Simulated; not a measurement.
# BH₄+ (triplet): correlated methods under varied settings at distance B1–H5 = 2.042 Å

What do other methods and options give for BH₄+ (triplet) at this geometry, and how long do they take?

Program: an electronic-structure code, Gaussian basis. Level of theory: the settings change from run to run. These are calculated values, not measurements.

17 further runs of the same task are left out: 12 that didn't finish, 5 set aside as unsound or not needed.

## 1. The system

The geometry derives from a PBE0/def2-TZVP stationary point (not a proven minimum). One bond is set to the value named and the two fragments are kept rigid.

5 atoms, charge 1, spin multiplicity 3.

Atoms are counted from 1 here; the program's logs count them from 0.

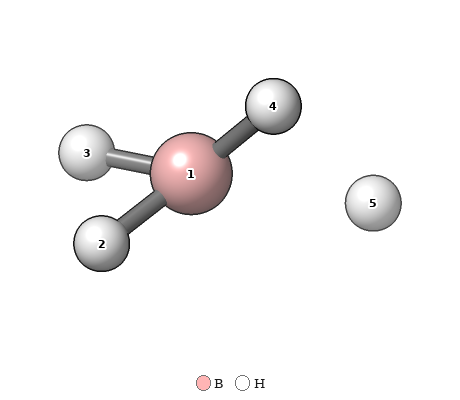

The geometry (boron pink, hydrogen white); atoms are numbered from 1 in the order of the file.

## 2. MRCISD+Q(4,5)/def2-SVP

in.yaml reads:

```yaml
crystal:
  periodic: [false, false, false]
  atoms:
    - {symbol: B, position_ang: [-0.020619, 0.020687, 0.044673]}
    - {symbol: H, position_ang: [0.451855, 0.506981, 1.101977]}
    - {symbol: H, position_ang: [-0.506410, -0.450198, 1.102918]}
    - {symbol: H, position_ang: [-0.492532, 0.492089, -1.019604]}
    - {symbol: H, position_ang: [0.768246, -0.770754, -1.664443]}
basis:
  gaussian: {orbitals: def2-SVP}
total_charge: 1
magnetization: {spin_polarized: false, initial_magnetization: 2}
correlation: {method: fic_mrcisd_q, electrons: valence, active_space: {window: {electrons: 4, orbitals: 5}}}
```

The run is started by

```console
> dft run in.yaml --threads 1 --pin off --events-out ev --progress --plain --max-ram 2393MiB
```

Log:

```text
Functional definition: HF
  name "HF"
  cite "Fock, Z. Phys. 61, 126 (1930) doi:10.1007/BF01340294"
  parent pbe
  exchange = exact_x
  correlation = 0
350 factors; integrals over basis functions are off by at most 1.4e-3 eV
mean field evaluation 1: about -717.9113 eV, gradient 1.1e1 eV
mean field evaluation 2: about -717.9123 eV, gradient 1.1e1 eV
mean field evaluation 4: about -719.2005 eV, gradient 1.9e0 eV
mean field evaluation 8: about -719.3455 eV, gradient 9.7e-4 eV
mean field -719.34549083 eV, -26.4354591983 hartree, gradient 2.4e-6 eV, S^2 2.000000; 0 other end points of the search recorded, 0 dependent functions left out
reference -719.34549083 eV, -26.4354591983 hartree; 5, 3 occupied and 29, 31 virtual orbitals, 350 factors
state -719.98444075 eV, -26.4589401747 hartree
contracted CI cycle   1: correlation 0.00000000 eV, 0.0000000000 hartree, residual 1.16e1 eV
contracted CI cycle   2: correlation -2.04060753 eV, -0.0749909435 hartree, residual 2.24e0 eV
contracted CI cycle   3: correlation -2.12264657 eV, -0.0780058227 hartree, residual 6.07e-1 eV
contracted CI cycle   4: correlation -2.12913532 eV, -0.0782442798 hartree, residual 1.99e-1 eV
contracted CI cycle   5: correlation -2.12980993 eV, -0.0782690712 hartree, residual 6.78e-2 eV
contracted CI cycle   6: correlation -2.12989339 eV, -0.0782721385 hartree, residual 2.55e-2 eV
contracted CI cycle   7: correlation -2.12990504 eV, -0.0782725666 hartree, residual 9.71e-3 eV
contracted CI cycle   8: correlation -2.12990694 eV, -0.0782726364 hartree, residual 4.34e-3 eV
contracted CI cycle   9: correlation -2.12990729 eV, -0.0782726492 hartree, residual 1.66e-3 eV
contracted CI cycle  10: correlation -2.12990734 eV, -0.0782726509 hartree, residual 5.54e-4 eV
state -719.98444075 eV, -26.4589401747 hartree; corrected -722.20390487 eV, -26.5405039765 hartree
Total energy: -722.20390487 eV, -26.5405039765 hartree
```

Wall time 0.84 s (1 thread of Arm Neoverse V1, shared host).

From the report: 48 determinants; active occupations 1.97, 1.00, 1.00, 0.02, 0.01.

## 3. MRCISD+Q(relaxed)(2,3)/cc-pVDZ

in.yaml: that of step 2 with these lines changed.

```diff
@@ -9,5 +9,5 @@
 basis:
-  gaussian: {orbitals: def2-SVP}
+  gaussian: {orbitals: cc-pVDZ}
 total_charge: 1
 magnetization: {spin_polarized: false, initial_magnetization: 2}
-correlation: {method: fic_mrcisd_q, electrons: valence, active_space: {window: {electrons: 4, orbitals: 5}}}
+correlation: {method: fic_mrcisd_q_relaxed, electrons: outside_noble_gas, active_space: {window: {electrons: 2, orbitals: 3}}}
```

Same command.

Log:

```text
Functional definition: HF
  name "HF"
  cite "Fock, Z. Phys. 61, 126 (1930) doi:10.1007/BF01340294"
  parent pbe
  exchange = exact_x
  correlation = 0
304 factors; integrals over basis functions are off by at most 1.8e-3 eV
mean field evaluation 1: about -718.5016 eV, gradient 1.1e1 eV
mean field evaluation 2: about -718.5021 eV, gradient 1.1e1 eV
mean field evaluation 4: about -719.8048 eV, gradient 1.9e0 eV
mean field evaluation 8: about -719.9458 eV, gradient 6.0e-4 eV
mean field -719.94581404 eV, -26.4575206692 hartree, gradient 8.9e-7 eV, S^2 2.000000; 0 other end points of the search recorded, 0 dependent functions left out
reference -719.94581404 eV, -26.4575206692 hartree; 5, 3 occupied and 29, 31 virtual orbitals, 304 factors
state -719.94581404 eV, -26.4575206692 hartree
contracted CI cycle   1: correlation 0.00000000 eV, 0.0000000000 hartree, residual 1.26e1 eV
contracted CI cycle   2: correlation -2.63659501 eV, -0.0968930794 hartree, residual 1.92e0 eV
contracted CI cycle   3: correlation -2.71797057 eV, -0.0998835760 hartree, residual 5.84e-1 eV
contracted CI cycle   4: correlation -2.72722312 eV, -0.1002236011 hartree, residual 2.19e-1 eV
contracted CI cycle   5: correlation -2.72870358 eV, -0.1002780069 hartree, residual 8.38e-2 eV
contracted CI cycle   6: correlation -2.72889085 eV, -0.1002848890 hartree, residual 2.68e-2 eV
contracted CI cycle   7: correlation -2.72890679 eV, -0.1002854747 hartree, residual 8.49e-3 eV
contracted CI cycle   8: correlation -2.72890866 eV, -0.1002855435 hartree, residual 3.00e-3 eV
contracted CI cycle   9: correlation -2.72890886 eV, -0.1002855511 hartree, residual 8.87e-4 eV
contracted CI cycle  10: correlation -2.72890888 eV, -0.1002855517 hartree, residual 2.69e-4 eV
state -719.94581404 eV, -26.4575206692 hartree; corrected -722.84403457 eV, -26.5640283092 hartree
WARN: 1 active orbitals are nearly empty or full. The corrections depend on them more than the energy does, and are more stable in an active space without them
Total energy: -722.84403457 eV, -26.5640283092 hartree
```

Wall time 0.51 s (1 thread of Arm Neoverse V1, shared host).

From the report: 4 determinants; active occupations 1.00, 1.00, 0.00. The report marks this result as in doubt.

## 4. BCCD on UHF/cc-pVDZ

in.yaml: that of step 3 with these lines changed.

```diff
@@ -11,3 +11,4 @@
 total_charge: 1
-magnetization: {spin_polarized: false, initial_magnetization: 2}
-correlation: {method: fic_mrcisd_q_relaxed, electrons: outside_noble_gas, active_space: {window: {electrons: 2, orbitals: 3}}}
+magnetization: {spin_polarized: true, initial_magnetization: 2}
+correlation: {method: bccd, electrons: valence}
+scf: {omitted_lower_state_checks: [cluster_reference]}
```

Launched as before.

Log:

```text
Functional definition: HF
  name "HF"
  cite "Fock, Z. Phys. 61, 126 (1930) doi:10.1007/BF01340294"
  parent pbe
  exchange = exact_x
  correlation = 0
these checks for a lower state are left out or cut short: cluster_reference
304 factors; integrals over basis functions are off by at most 1.8e-3 eV
mean field evaluation 1: about -718.6962 eV, gradient 9.1e0 eV
mean field evaluation 2: about -718.6966 eV, gradient 9.1e0 eV
mean field evaluation 4: about -719.9329 eV, gradient 1.8e0 eV
mean field evaluation 8: about -720.0791 eV, gradient 1.3e-3 eV
mean field -720.07897705 eV, -26.4624143195 hartree, gradient 2.0e-6 eV, S^2 2.015517; 0 other end points of the search recorded, 0 dependent functions left out
1 core orbitals not correlated: weight in the atoms' cores, before any rotation towards them, 1.000 or more for the frozen orbitals, at most 0.000 for the correlated occupied ones
reference -720.07897705 eV, -26.4624143195 hartree; 4, 2 occupied and 29, 31 virtual orbitals, 304 factors
second order -2.04292116 eV of doubles, -0.00000000 eV of singles
cycle   1  -2.48388333 eV  change   -4.4e-1 eV  update   5.0e-2
cycle   2  -2.66607701 eV  change   -1.8e-1 eV  update   2.4e-2
cycle   3  -2.67930631 eV  change   -1.3e-2 eV  update   1.1e-2
cycle   4  -2.68547161 eV  change   -6.2e-3 eV  update   5.8e-3
cycle   5  -2.68498046 eV  change    4.9e-4 eV  update   2.1e-3
cycle   6  -2.68564668 eV  change   -6.7e-4 eV  update   8.9e-4
cycle   7  -2.68589843 eV  change   -2.5e-4 eV  update   3.1e-4
cycle   8  -2.68564965 eV  change    2.5e-4 eV  update   1.1e-4
cycle   9  -2.68566324 eV  change   -1.4e-5 eV  update   3.7e-5
cycle  10  -2.68566335 eV  change   -1.0e-7 eV  update   1.2e-5
cycle  11  -2.68566083 eV  change    2.5e-6 eV  update   4.1e-6
Total energy: -722.76463788 eV, -26.5611105347 hartree
Checks for a lower state left out: cluster_reference
```

It took 0.48 s on 1 thread of Arm Neoverse V1, shared host.

From the report: ⟨S²⟩ of the determinant 2.016 (pure triplet: 2.00); correlation -2.6857 eV; largest double amplitude 0.05.

## 5. CCSDT on ROHF/def2-mTZVP

in.yaml: that of step 4 with these lines changed.

```diff
@@ -9,6 +9,7 @@
 basis:
-  gaussian: {orbitals: cc-pVDZ}
+  gaussian: {orbitals: def2-mTZVP, point_charges: [{charge: -0.50, position_ang: [3.919, 0.540, -0.479]}]}
 total_charge: 1
-magnetization: {spin_polarized: true, initial_magnetization: 2}
-correlation: {method: bccd, electrons: valence}
+magnetization: {spin_polarized: false, initial_magnetization: 2}
+correlation: {method: ccsdt, electrons: outside_noble_gas}
 scf: {omitted_lower_state_checks: [cluster_reference]}
+output: {forces: true}
```

The command is unchanged.

Log:

```text
Functional definition: HF
  name "HF"
  cite "Fock, Z. Phys. 61, 126 (1930) doi:10.1007/BF01340294"
  parent pbe
  exchange = exact_x
  correlation = 0
these checks for a lower state are left out or cut short: cluster_reference
563 factors; integrals over basis functions are off by at most 2.2e-7 eV
mean field evaluation 1: about -719.9947 eV, gradient 1.2e1 eV
mean field evaluation 2: about -719.9990 eV, gradient 1.2e1 eV
mean field evaluation 4: about -721.4640 eV, gradient 2.1e0 eV
mean field evaluation 8: about -721.6219 eV, gradient 5.7e-4 eV
mean field -721.62192600 eV, -26.5191166477 hartree, gradient 1.5e-6 eV, S^2 2.000000; 0 other end points of the search recorded, 0 dependent functions left out
1 core orbitals not correlated: weight in the atoms' cores, before any rotation towards them, 1.000 or more for the frozen orbitals, at most 0.000 for the correlated occupied ones
reference -721.62192600 eV, -26.5191166477 hartree; 4, 2 occupied and 26, 28 virtual orbitals, 563 factors
second order -1.73734253 eV of doubles, -0.05264348 eV of singles
cycle   1  -2.14198742 eV  change   -3.5e-1 eV  update   5.3e-2
cycle   2  -2.36016918 eV  change   -2.2e-1 eV  update   2.6e-2
cycle   3  -2.38980983 eV  change   -3.0e-2 eV  update   1.3e-2
cycle   4  -2.40233073 eV  change   -1.3e-2 eV  update   8.0e-3
cycle   5  -2.40551071 eV  change   -3.2e-3 eV  update   3.7e-3
cycle   6  -2.40628791 eV  change   -7.8e-4 eV  update   1.4e-3
cycle   7  -2.40747802 eV  change   -1.2e-3 eV  update   5.4e-4
cycle   8  -2.40736255 eV  change    1.2e-4 eV  update   2.4e-4
cycle   9  -2.40731290 eV  change    5.0e-5 eV  update   1.1e-4
cycle  10  -2.40738498 eV  change   -7.2e-5 eV  update   4.5e-5
cycle  11  -2.40737306 eV  change    1.2e-5 eV  update   2.1e-5
cycle  12  -2.40737012 eV  change    2.9e-6 eV  update   1.1e-5
cycle  13  -2.40736429 eV  change    5.8e-6 eV  update   4.0e-6
cycle  14  -2.40736823 eV  change   -3.9e-6 eV  update   1.5e-6
cycle  15  -2.40736877 eV  change   -5.4e-7 eV  update   6.0e-7
the calculation of the forces begins
Total energy: -724.02929477 eV, -26.6075858182 hartree
Atom 0 at    -0.020619     0.020687     0.044673 Å, force    -1.089523     1.258973    -2.226426 eV/Å
Atom 1 at     0.451855     0.506981     1.101977 Å, force     0.705807     0.052591    -0.042936 eV/Å
Atom 2 at    -0.506410    -0.450198     1.102918 Å, force     0.077243    -0.599756    -0.151536 eV/Å
Atom 3 at    -0.492532     0.492089    -1.019604 Å, force     0.591874    -0.589348     1.551160 eV/Å
Atom 4 at     0.768246    -0.770754    -1.664443 Å, force     0.137779    -0.046077     0.813629 eV/Å
Dipole moment:     0.131631    -0.070150     0.158098 e Å
Checks for a lower state left out: cluster_reference
```

Wall time 11 s (1 thread of Arm Neoverse V1, shared host).

From the report: correlation -2.4074 eV; T1 0.031; largest double amplitude 0.05.

## 6. CASSCF(4,8)/cc-pVDZ

in.yaml: that of step 5 with these lines changed.

```diff
@@ -9,7 +9,7 @@
 basis:
-  gaussian: {orbitals: def2-mTZVP, point_charges: [{charge: -0.50, position_ang: [3.919, 0.540, -0.479]}]}
+  gaussian: {orbitals: cc-pVDZ}
 total_charge: 1
 magnetization: {spin_polarized: false, initial_magnetization: 2}
-correlation: {method: ccsdt, electrons: outside_noble_gas}
-scf: {omitted_lower_state_checks: [cluster_reference]}
+correlation: {active_space: {window: {electrons: 4, orbitals: 8}}}
+accuracy: high
 output: {forces: true}
```

The command is unchanged.

Log:

```text
Functional definition: HF
  name "HF"
  cite "Fock, Z. Phys. 61, 126 (1930) doi:10.1007/BF01340294"
  parent pbe
  exchange = exact_x
  correlation = 0
729 factors; integrals over basis functions are off by at most 2.5e-9 eV
mean field evaluation 1: about -718.5016 eV, gradient 1.1e1 eV
mean field evaluation 2: about -718.5021 eV, gradient 1.1e1 eV
mean field evaluation 4: about -719.8048 eV, gradient 1.9e0 eV
mean field evaluation 8: about -719.9458 eV, gradient 6.0e-4 eV
mean field -719.94582453 eV, -26.4575210547 hartree, gradient 2.8e-8 eV, S^2 2.000000; 0 other end points of the search recorded, 0 dependent functions left out
reference -719.94582453 eV, -26.4575210547 hartree; 5, 3 occupied and 29, 31 virtual orbitals, 729 factors
state -721.01732734 eV, -26.4968980567 hartree
1 active orbitals were swapped for others, from the solution at -721.01259500 eV, -26.4967241464 hartree to that at -721.01732734 eV, -26.4968980567 hartree; typed "places" are swapped only where nearly empty or full, and so, without "given_window_search", are "orbital_numbers", "shells" and a window whose orbitals a file names under [Active]
the calculation of the forces begins
Total energy: -721.01732734 eV, -26.4968980567 hartree
Atom 0 at    -0.020619     0.020687     0.044673 Å, force    -1.766657     1.765725    -2.988370 eV/Å
Atom 1 at     0.451855     0.506981     1.101977 Å, force     0.681229    -0.050628     0.392470 eV/Å
Atom 2 at    -0.506410    -0.450198     1.102918 Å, force     0.050241    -0.680901     0.393089 eV/Å
Atom 3 at    -0.492532     0.492089    -1.019604 Å, force     0.726775    -0.725839     1.792037 eV/Å
Atom 4 at     0.768246    -0.770754    -1.664443 Å, force     0.308411    -0.308358     0.410774 eV/Å
Dipole moment:     0.082489    -0.082380     0.206035 e Å
```

It took 6.5 s on 1 thread of Arm Neoverse V1, shared host.

From the report: 784 determinants; active occupations 1.97, 1.00, 1.00, 0.01, 0.01, 0.01, 0.01, 0.00.

## 7. MRCISD+Q(6,4)/cc-pVDZ

in.yaml: that of step 6 with these lines changed.

```diff
@@ -12,4 +12,3 @@
 magnetization: {spin_polarized: false, initial_magnetization: 2}
-correlation: {active_space: {window: {electrons: 4, orbitals: 8}}}
-accuracy: high
-output: {forces: true}
+correlation: {method: fic_mrcisd_q, electrons: outside_noble_gas, active_space: {window: {electrons: 6, orbitals: 4}}}
+scf: {lower_state_search: off}
```

The command is unchanged.

Log:

```text
Functional definition: HF
  name "HF"
  cite "Fock, Z. Phys. 61, 126 (1930) doi:10.1007/BF01340294"
  parent pbe
  exchange = exact_x
  correlation = 0
these checks for a lower state are left out or cut short: stability, starts, cluster_reference, orbital_swaps, neighbouring_geometries, increment
304 factors; integrals over basis functions are off by at most 1.8e-3 eV
mean field evaluation 1: about -718.5016 eV, gradient 1.1e1 eV
mean field evaluation 2: about -718.5021 eV, gradient 1.1e1 eV
mean field evaluation 4: about -719.8048 eV, gradient 1.9e0 eV
mean field evaluation 8: about -719.9458 eV, gradient 6.0e-4 eV
mean field -719.94581404 eV, -26.4575206692 hartree, gradient 8.9e-7 eV, S^2 2.000000; 0 other end points of the search recorded, 0 dependent functions left out
reference -719.94581404 eV, -26.4575206692 hartree; 5, 3 occupied and 29, 31 virtual orbitals, 304 factors
state -719.94581404 eV, -26.4575206692 hartree
contracted CI cycle   1: correlation 0.00000000 eV, 0.0000000000 hartree, residual 1.26e1 eV
contracted CI cycle   2: correlation -2.60409793 eV, -0.0956988340 hartree, residual 2.27e0 eV
contracted CI cycle   3: correlation -2.70547914 eV, -0.0994245244 hartree, residual 5.74e-1 eV
contracted CI cycle   4: correlation -2.71239873 eV, -0.0996788149 hartree, residual 1.55e-1 eV
contracted CI cycle   5: correlation -2.71290594 eV, -0.0996974543 hartree, residual 4.74e-2 eV
contracted CI cycle   6: correlation -2.71296447 eV, -0.0996996054 hartree, residual 1.77e-2 eV
contracted CI cycle   7: correlation -2.71297212 eV, -0.0996998866 hartree, residual 6.12e-3 eV
contracted CI cycle   8: correlation -2.71297292 eV, -0.0996999159 hartree, residual 2.02e-3 eV
contracted CI cycle   9: correlation -2.71297301 eV, -0.0996999191 hartree, residual 5.88e-4 eV
state -719.94581404 eV, -26.4575206692 hartree; corrected -722.82020053 eV, -26.5631524243 hartree
Total energy: -722.82020053 eV, -26.5631524243 hartree
Checks for a lower state left out: stability, starts, cluster_reference, orbital_swaps, neighbouring_geometries, increment
```

Wall time 0.33 s (1 thread of Arm Neoverse V1, shared host).

From the report: 6 determinants; active occupations 2.00, 2.00, 1.00, 1.00.

## 8. CCSD on ROHF/def2-TZVP

in.yaml: that of step 7 with these lines changed.

```diff
@@ -9,6 +9,6 @@
 basis:
-  gaussian: {orbitals: cc-pVDZ}
+  gaussian: {orbitals: def2-TZVP}
 total_charge: 1
 magnetization: {spin_polarized: false, initial_magnetization: 2}
-correlation: {method: fic_mrcisd_q, electrons: outside_noble_gas, active_space: {window: {electrons: 6, orbitals: 4}}}
-scf: {lower_state_search: off}
+correlation: {method: ccsd, electrons: valence}
+output: {forces: true}
```

Launched as before.

Log:

```text
Functional definition: HF
  name "HF"
  cite "Fock, Z. Phys. 61, 126 (1930) doi:10.1007/BF01340294"
  parent pbe
  exchange = exact_x
  correlation = 0
393 factors; integrals over basis functions are off by at most 1.5e-3 eV
mean field evaluation 1: about -718.5468 eV, gradient 1.2e1 eV
mean field evaluation 2: about -718.5481 eV, gradient 1.2e1 eV
mean field evaluation 4: about -720.0277 eV, gradient 2.1e0 eV
mean field evaluation 8: about -720.1907 eV, gradient 2.7e-4 eV
mean field evaluation 16: about -720.1900 eV, gradient 1.8e-1 eV
mean field -720.19072091 eV, -26.4665208307 hartree, gradient 2.9e-6 eV, S^2 2.000000; 0 other end points of the search recorded, 0 dependent functions left out
mean field evaluation 32: about -718.7605 eV, gradient 1.0e1 eV
1 core orbitals not correlated: weight in the atoms' cores, before any rotation towards them, 1.000 or more for the frozen orbitals, at most 0.000 for the correlated occupied ones
reference -720.19072091 eV, -26.4665208307 hartree; 4, 2 occupied and 50, 52 virtual orbitals, 393 factors
second order -2.40646661 eV of doubles, -0.08273529 eV of singles
cycle   1  -2.91029056 eV  change   -4.2e-1 eV  update   5.2e-2
cycle   2  -3.09093946 eV  change   -1.8e-1 eV  update   2.5e-2
cycle   3  -3.11316451 eV  change   -2.2e-2 eV  update   1.3e-2
cycle   4  -3.11760326 eV  change   -4.4e-3 eV  update   5.8e-3
cycle   5  -3.12028127 eV  change   -2.7e-3 eV  update   2.3e-3
cycle   6  -3.12120983 eV  change   -9.3e-4 eV  update   8.1e-4
cycle   7  -3.12134560 eV  change   -1.4e-4 eV  update   3.0e-4
cycle   8  -3.12138867 eV  change   -4.3e-5 eV  update   1.3e-4
cycle   9  -3.12137721 eV  change    1.1e-5 eV  update   5.5e-5
cycle  10  -3.12139280 eV  change   -1.6e-5 eV  update   1.4e-5
cycle  11  -3.12139110 eV  change    1.7e-6 eV  update   4.7e-6
cycle  12  -3.12139074 eV  change    3.5e-7 eV  update   1.7e-6
the calculation of the forces begins
Total energy: -723.31211165 eV, -26.5812298247 hartree
Atom 0 at    -0.020619     0.020687     0.044673 Å, force    -1.256003     1.254911    -2.561859 eV/Å
Atom 1 at     0.451855     0.506981     1.101977 Å, force     0.484776    -0.169619     0.112010 eV/Å
Atom 2 at    -0.506410    -0.450198     1.102918 Å, force     0.169179    -0.484858     0.112320 eV/Å
Atom 3 at    -0.492532     0.492089    -1.019604 Å, force     0.623858    -0.623180     1.409802 eV/Å
Atom 4 at     0.768246    -0.770754    -1.664443 Å, force    -0.021809     0.022746     0.927727 eV/Å
Dipole moment:     0.090523    -0.090493     0.135316 e Å
```

Wall time 2.5 s (1 thread of Arm Neoverse V1, shared host).

From the report: correlation -3.1214 eV; T1 0.035; largest double amplitude 0.04.

[end of part 1 of 2]
